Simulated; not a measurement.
# TaO3 (Pm-3m): equation of state with a fit in Python

Wanted for TaO3 (Pm-3m): an equation of state with a fit.

Program: an electronic-structure code through its Python package. Level of theory: DFT PBE, plane waves, PAW. These are calculated values, not measurements.

**1. The system**

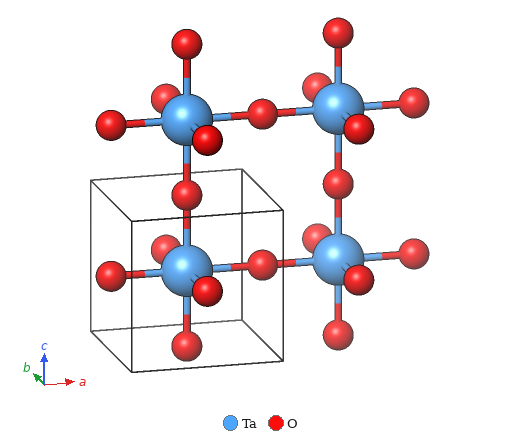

The structure that the script starts from, seen slightly off an axis (tantalum blue, oxygen red). 2×1×2 cells are drawn. Atoms on cell faces are repeated.

The script holds or builds the structure itself.

**2. Script**

File eos_tao3.py:

```python
import dft
import numpy as np
from scipy.optimize import curve_fit

vectors0 = np.array([
    [3.960344, 0.0, 0.0],
    [0.0, 3.960344, 0.0],
    [0.0, 0.0, 3.960344],
])
sites = [
    ("Ta", (0.5, 0.5, 0.5)),
    ("O", (0.0, 0.5, 0.5)),
    ("O", (0.5, 0.5, 0.0)),
    ("O", (0.5, 0.0, 0.5)),
]


def make_crystal(cell):
    crystal = dft.Crystal(lattice=dft.Lattice.of(cell))
    for symbol, position in sites:
        crystal = crystal.atom(symbol, position)
    return crystal

def vinet(v, e0, v0, b0, b1):
    eta = (v / v0) ** (1 / 3)
    return e0 + 2 * b0 * v0 / (b1 - 1) ** 2 * (2 - (5 + 3 * b1 * (eta - 1) - 3 * eta) * np.exp(-1.5 * (b1 - 1) * (eta - 1)))

volumes, energies, pressures = [], [], []
for scale in np.linspace(0.95, 1.07, 5):
    cell = vectors0 * scale ** (1 / 3)
    calc = make_crystal(cell).calculation()
    calc = calc.functional("PBE")
    calc = calc.occupations("methfessel_paxton", width=0.1)
    calc = calc.basis(500).kpoints(6, 6, 6)
    calc = calc.stress()
    r = calc.run().report
    volumes.append(abs(np.linalg.det(cell)) / len(sites))
    energies.append(r["free_energy_ev"] / len(sites))
    pressures.append(np.trace(r["stress_gpa"]) / 3)
    print(f"V = {volumes[-1]:8.4f} A^3/atom  F = {energies[-1]:.5f} eV/atom  P = {pressures[-1]:8.3f} GPa")

guess = (min(energies), volumes[int(np.argmin(energies))], 0.5, 4.5)
(e0, v0, b0, b1), _ = curve_fit(vinet, np.array(volumes), np.array(energies), p0=guess, maxfev=20000)
print(f"Vinet fit: V0 = {v0:.4f} A^3/atom, B0 = {160.21766 * b0:.1f} GPa, B1 = {b1:.2f}")
print("largest residual", round(1000 * float(np.abs(vinet(np.array(volumes), e0, v0, b0, b1) - energies).max()), 3), "meV/atom")
```

**3. What the engine is handed**

The engine receives this input (first run):

```yaml
crystal:
  lattice:
    - [3.893206555431509, 0.0, 0.0]
    - [0.0, 3.893206555431509, 0.0]
    - [0.0, 0.0, 3.893206555431509]
  atoms:
    - { symbol: Ta, position: [0.5, 0.5, 0.5] }
    - { symbol: O, position: [0.0, 0.5, 0.5] }
    - { symbol: O, position: [0.5, 0.5, 0.0] }
    - { symbol: O, position: [0.5, 0.0, 0.5] }
basis:
  ecutwfc: 500.0
kpoints:
  mp_grid:
    grid: [6, 6, 6]
hamiltonian:
  xc: pbe
scf:
  occupations:
    method: methfessel_paxton
    width: 0.1
output:
  stress: true
```

**4. Launch**

Started as:

```
python eos_tao3.py
```

Output:

```text
V =  14.7524 A^3/atom  F = -2909.01575 eV/atom  P =    9.284 GPa
V =  15.2183 A^3/atom  F = -2909.03283 eV/atom  P =    2.646 GPa
V =  15.6841 A^3/atom  F = -2909.03210 eV/atom  P =   -2.995 GPa
V =  16.1500 A^3/atom  F = -2909.01623 eV/atom  P =   -7.784 GPa
V =  16.6158 A^3/atom  F = -2908.98753 eV/atom  P =  -11.847 GPa
Vinet fit: V0 = 15.4273 A^3/atom, B0 = 188.2 GPa, B1 = 4.39
largest residual 0.0 meV/atom
```

Run time: 14 s. Hardware: 1 thread, shared host.

**5. Inputs of later runs**

The engine's inputs for some of the other runs:

Run 2, against run 1:

```diff
@@ -3,3 +3,3 @@
-    - [3.893206555431509, 0.0, 0.0]
-    - [0.0, 3.893206555431509, 0.0]
-    - [0.0, 0.0, 3.893206555431509]
+    - [3.9337637091875064, 0.0, 0.0]
+    - [0.0, 3.9337637091875064, 0.0]
+    - [0.0, 0.0, 3.9337637091875064]
```

Run 3, against run 1:

```diff
@@ -3,3 +3,3 @@
-    - [3.893206555431509, 0.0, 0.0]
-    - [0.0, 3.893206555431509, 0.0]
-    - [0.0, 0.0, 3.893206555431509]
+    - [3.9735013856922117, 0.0, 0.0]
+    - [0.0, 3.9735013856922117, 0.0]
+    - [0.0, 0.0, 3.9735013856922117]
```

Run 4, against run 1:

```diff
@@ -3,3 +3,3 @@
-    - [3.893206555431509, 0.0, 0.0]
-    - [0.0, 3.893206555431509, 0.0]
-    - [0.0, 0.0, 3.893206555431509]
+    - [4.012459765962816, 0.0, 0.0]
+    - [0.0, 4.012459765962816, 0.0]
+    - [0.0, 0.0, 4.012459765962816]
```

Lines on the test bed's own set-up are left out of the output.

**6. The engine's runs**

One row for each of the 5 runs:

```
run  volume (Å³/atom)  energy from run 2 (meV/atom)  pressure (GPa)  SCF cycles  CPU time (s)
  1            14.752                         17.08            9.28           6           1.9
  2            15.218                          0.00            2.65           6           2.4
  3            15.684                          0.73           -2.99           6           1.9
  4            16.150                         16.59           -7.78           6           2.7
  5            16.616                         45.30          -11.85           6           2.5
```

Energies are free energies F = E - TS of the smeared occupations. 

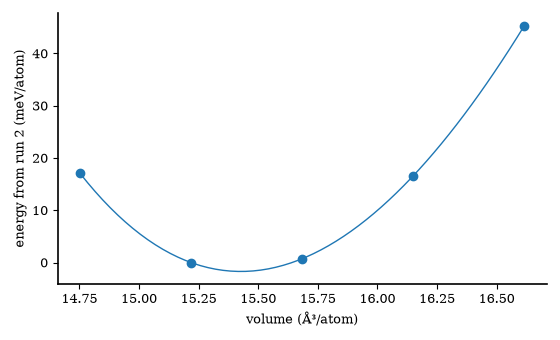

Energy against volume; the line is a third-order Birch-Murnaghan fit.

**7. Outcome**

| quantity | value |
| --- | --- |
| runs compared | 5 |
| range of energy | 45.30 meV/atom |
| lowest point, volume (Å³/atom) | 15.218 |
| equilibrium volume (fit) | 15.43 Å³/atom |
| bulk modulus (fit) | 188 GPa |

A third-order Birch-Murnaghan fit through the 5 points (the script's own form differs a little) has its minimum at 15.43 Å³ an atom, 0.7 % below the typed cell, with a bulk modulus of 188 GPa and dB/dP = 4.4. From that minimum the energy rises by 18.8 meV an atom on the compressed side and 47.0 meV on the expanded side. Notes:
- The cell holds an odd number of electrons and is run without spin, so a magnetic state may lie lower.
- For a metal this k-point mesh is coarse: on a finer one energies can move by several to tens of meV an atom and pressures by half a GPa or more, differences at one mesh by less.
- Pressure is positive in compression.
- Spin-orbit coupling, which matters for elements this heavy, is left out.
- The structure comes from a database of computed cells and needn't be a stable or known phase.
